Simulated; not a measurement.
# SiGeCl (doublet): trial inputs and their diagnosis at a displaced geometry (v1)

3 inputs are run for SiGeCl (doublet) as typed; the log has to tell whether the result can be used and what must change.

Computed with an electronic-structure code, Gaussian basis. Level: the settings change from run to run.

17 further runs of the same task are left out: 4 that didn't finish, 13 set aside as unsound or not needed.

### 1 The geometry

The geometry is a PBE0/def2-TZVP stationary point (not a proven minimum) with its atoms shifted at random (size 0.040 Å). No spin-orbit coupling is included. The filled d shell of Ge may be among the frozen orbitals whatever the setting's name suggests; the logs give the count.

3 atoms, charge 0, spin multiplicity 2.

Atoms are counted from 1 here; the program's logs count them from 0.

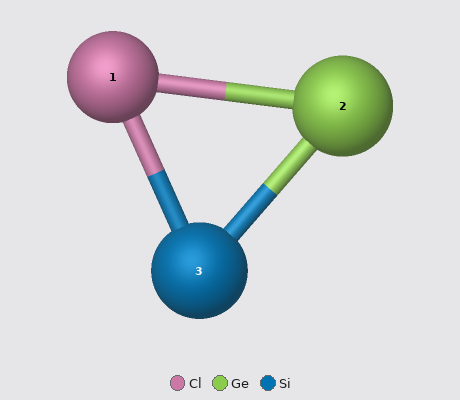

The structure; chlorine pink, germanium green, silicon blue; atoms are numbered from 1 in the order of the file.

### 2 Try 1

The input, in.yaml:

```yaml
crystal:
  periodic: [false, false, false]
  atoms:
    - {symbol: Cl, position_ang: [-0.009276, 0.885014, 1.320461]}
    - {symbol: Ge, position_ang: [-0.010109, 0.070924, -0.978005]}
    - {symbol: Si, position_ang: [0.037855, -1.300611, 0.862651]}
basis:
  gaussian: {orbitals: cc-pVDZ, point_charges: [{charge: 1.00, position_ang: [3.468, 0.980, -0.295]}]}
magnetization: {spin_polarized: false, initial_magnetization: 1}
hamiltonian: {xc: pbe}
correlation: {method: sc_nevpt2, electrons: outside_noble_gas, active_space: {window: {electrons: 3, orbitals: 3}}}
```

On the command line:

```sh
dft run in.yaml --threads 1 --pin off --events-out ev --progress --plain --max-ram 2393MiB
```

The program printed:

```text
Error: invalid value for `correlation.active_space`: it starts from restricted Hartree–Fock orbitals; set hamiltonian.xc: hf without magnetization.spin_polarized
```

Wall time 0.03 s (1 thread of Arm Neoverse V1, shared host).

What is wrong: The run was refused. An active space is asked on a functional's orbitals. To mend it, start from Hartree-Fock.

### 3 Try 2

The input, in.yaml:

```yaml
crystal:
  periodic: [false, false, false]
  atoms:
    - {symbol: Cl, position_ang: [-0.009276, 0.885014, 1.320461]}
    - {symbol: Ge, position_ang: [-0.010109, 0.070924, -0.978005]}
    - {symbol: Si, position_ang: [0.037855, -1.300611, 0.862651]}
basis:
  gaussian: {orbitals: cc-pVDZ}
magnetization: {spin_polarized: false, initial_magnetization: 1}
correlation: {active_space: {ras: {orbitals: [7, 1, 31], electrons: 12, max_holes: 2, max_particles: 2}, fixed_orbitals: true}}
scf: {lower_state_search: full}
```

Launched as before.

The program printed:

```text
Functional definition: HF
  name "HF"
  cite "Fock, Z. Phys. 61, 126 (1930) doi:10.1007/BF01340294"
  parent pbe
  exchange = exact_x
  correlation = 0
708 factors; integrals over basis functions are off by at most 9.7e-4 eV
mean field evaluation 1: about -76837.3138 eV, gradient 8.5e0 eV
mean field evaluation 2: about -76837.4582 eV, gradient 8.9e0 eV
mean field evaluation 4: about -76837.9452 eV, gradient 1.4e0 eV
mean field evaluation 8: about -76837.9713 eV, gradient 1.2e-1 eV
mean field evaluation 16: about -76836.7046 eV, gradient 4.9e0 eV
mean field evaluation 32: about -76837.9645 eV, gradient 3.6e-1 eV
mean field evaluation 64: about -76836.9219 eV, gradient 1.7e-2 eV
mean field evaluation 96: about -76837.9720 eV, gradient 2.2e-6 eV
mean field evaluation 128: about -76837.9720 eV, gradient 2.3e-6 eV
mean field evaluation 160: about -76837.9720 eV, gradient 3.2e-6 eV
mean field -76837.97198300 eV, -2823.7433877273 hartree, gradient 2.0e-6 eV, S^2 0.750000; 13 other end points of the search recorded, 0 dependent functions left out
reference -76837.97198300 eV, -2823.7433877273 hartree; 32, 31 occupied and 31, 32 virtual orbitals, 708 factors
Error: 12 electrons in 39 orbitals form no window around the highest filled level of the reference
```

Wall time 7 s (1 thread of Arm Neoverse V1, shared host).

What is wrong: The run stopped with an error. The electron count of the restricted space is wrong. Fix: count the correlated electrons again.

### 4 Try 3

The input, in.yaml:

```yaml
crystal:
  periodic: [false, false, false]
  atoms:
    - {symbol: Cl, position_ang: [-0.017529, 1.672411, 2.495275]}
    - {symbol: Ge, position_ang: [-0.019103, 0.134025, -1.848136]}
    - {symbol: Si, position_ang: [0.071535, -2.457765, 1.630152]}
basis:
  gaussian: {orbitals: STO-3G, point_charges: [{charge: 0.50, position_ang: [3.368, -0.710, -0.708]}]}
magnetization: {spin_polarized: true, initial_magnetization: 1}
correlation: {method: ccsd_t, electrons: all}
output: {forces: true}
```

Same command.

The program printed:

```text
Functional definition: HF
  name "HF"
  cite "Fock, Z. Phys. 61, 126 (1930) doi:10.1007/BF01340294"
  parent pbe
  exchange = exact_x
  correlation = 0
347 factors; integrals over basis functions are off by at most 2.3e-5 eV
mean field evaluation 1: about -75948.0670 eV, gradient 9.1e0 eV
mean field evaluation 2: about -75948.0675 eV, gradient 9.1e0 eV
mean field evaluation 4: about -75947.4955 eV, gradient 8.4e0 eV
mean field evaluation 8: about -75961.5620 eV, gradient 4.8e0 eV
mean field evaluation 16: about -75963.9325 eV, gradient 8.5e-3 eV
mean field evaluation 32: about -75963.1260 eV, gradient 1.7e0 eV
mean field evaluation 64: about -75964.6496 eV, gradient 8.6e-3 eV
mean field evaluation 96: about -75964.6535 eV, gradient 8.8e-2 eV
mean field evaluation 128: about -75964.5661 eV, gradient 2.2e-1 eV
mean field evaluation 160: about -75964.5929 eV, gradient 8.4e-2 eV
mean field evaluation 192: about -75964.5774 eV, gradient 1.6e-1 eV
mean field evaluation 224: about -75964.6490 eV, gradient 3.9e-2 eV
mean field evaluation 256: about -75964.5713 eV, gradient 1.5e0 eV
mean field evaluation 288: about -75964.6183 eV, gradient 2.7e-2 eV
mean field evaluation 320: about -75964.6359 eV, gradient 4.0e-2 eV
mean field evaluation 352: about -75964.6116 eV, gradient 5.2e-2 eV
mean field evaluation 384: about -75964.6415 eV, gradient 4.4e-4 eV
mean field evaluation 416: about -75964.6203 eV, gradient 2.1e-2 eV
mean field evaluation 448: about -75964.5907 eV, gradient 2.0e-2 eV
mean field evaluation 480: about -75964.6253 eV, gradient 9.8e-3 eV
mean field evaluation 512: about -75964.5703 eV, gradient 8.8e-2 eV
mean field evaluation 544: about -75964.6096 eV, gradient 2.5e-2 eV
mean field evaluation 576: about -75964.6071 eV, gradient 1.9e-2 eV
mean field evaluation 608: about -75964.5976 eV, gradient 5.5e-2 eV
mean field evaluation 640: about -75964.5418 eV, gradient 2.8e-2 eV
mean field evaluation 672: about -75964.5133 eV, gradient 1.2e-2 eV
mean field evaluation 704: about -75964.4936 eV, gradient 1.3e-1 eV
mean field evaluation 736: about -75964.6278 eV, gradient 9.8e-4 eV
mean field -75964.65420218 eV, -2791.6495512380 hartree, gradient 3.0e-6 eV, S^2 2.740533; 31 other end points of the search recorded, 0 dependent functions left out
determinant -75964.65420218 eV, -2791.6495512380 hartree, with singles and doubles -75965.43285640 eV, -2791.6781662529 hartree
determinant -75964.65038474 eV, -2791.6494109497 hartree, with singles and doubles -75965.42511665 eV, -2791.6778818225 hartree
determinant -75964.64919918 eV, -2791.6493673812 hartree, with singles and doubles -75965.42381428 eV, -2791.6778339612 hartree
determinant -75964.64147435 eV, -2791.6490834990 hartree, with singles and doubles -75965.41675813 eV, -2791.6775746526 hartree
determinant -75964.62783496 eV, -2791.6485822605 hartree, with singles and doubles -75965.40450319 eV, -2791.6771242916 hartree
determinant -75964.62779138 eV, -2791.6485806591 hartree, with singles and doubles -75965.40636275 eV, -2791.6771926293 hartree
determinant -75964.62526756 eV, -2791.6484879106 hartree, with singles and doubles -75965.40072034 eV, -2791.6769852746 hartree
determinant -75964.61844362 eV, -2791.6482371354 hartree, with singles and doubles -75965.39387941 eV, -2791.6767338750 hartree
determinant -75964.61730058 eV, -2791.6481951292 hartree, with singles and doubles -75965.39394411 eV, -2791.6767362526 hartree
determinant -75964.60713326 eV, -2791.6478214873 hartree, with singles and doubles -75965.38334786 eV, -2791.6763468477 hartree
determinant -75964.59858476 eV, -2791.6475073358 hartree, with singles and doubles -75965.37560676 eV, -2791.6760623675 hartree
determinant -75964.58899261 eV, -2791.6471548306 hartree, with singles and doubles -75965.36907105 eV, -2791.6758221846 hartree
determinant -75964.58067492 eV, -2791.6468491611 hartree, with singles and doubles -75965.36011699 eV, -2791.6754931291 hartree
determinant -75964.57006652 eV, -2791.6464593095 hartree, with singles and doubles -75965.34717593 eV, -2791.6750175538 hartree
determinant -75964.56854106 eV, -2791.6464032499 hartree, with singles and doubles -75965.34551458 eV, -2791.6749565003 hartree
determinant -75964.56244459 eV, -2791.6461792090 hartree, with singles and doubles -75965.34024403 eV, -2791.6747628110 hartree
determinant -75964.54463294 eV, -2791.6455246428 hartree, with singles and doubles -75965.32210229 eV, -2791.6740961144 hartree
determinant -75964.53926002 eV, -2791.6453271918 hartree, with singles and doubles -75965.31760798 eV, -2791.6739309516 hartree
determinant -75964.51363750 eV, -2791.6443855813 hartree, with singles and doubles -75965.29538820 eV, -2791.6731143896 hartree
determinant -75963.93215341 eV, -2791.6230164354 hartree, with singles and doubles -75965.36616526 eV, -2791.6757153986 hartree
```

It took 99 s on 1 thread of Arm Neoverse V1, shared host.

Diagnosis: The run was cut at its time limit. The coordinates are scaled by the bohr-ångström factor. The shortest distance is 4.22 Å, against 2.23 Å in the geometry of step 1. Fix: restore the coordinates in ångström.

### 5 How the runs ended

| try | level | ended | cause | time |
| --- | --- | --- | --- | --- |
| 1 | NEVPT2(3,3)/cc-pVDZ | refused | an active space is asked on a functional's orbitals | 0.03 s |
| 2 | CISD/cc-pVDZ | stopped by an error | the electron count of the restricted space is wrong | 7 s |
| 3 | CCSD(T) on UHF/STO-3G | cut at its time limit | the coordinates are scaled by the bohr-ångström factor | 99 s |

1 refused, 1 stopped by an error, 1 cut at its time limit.
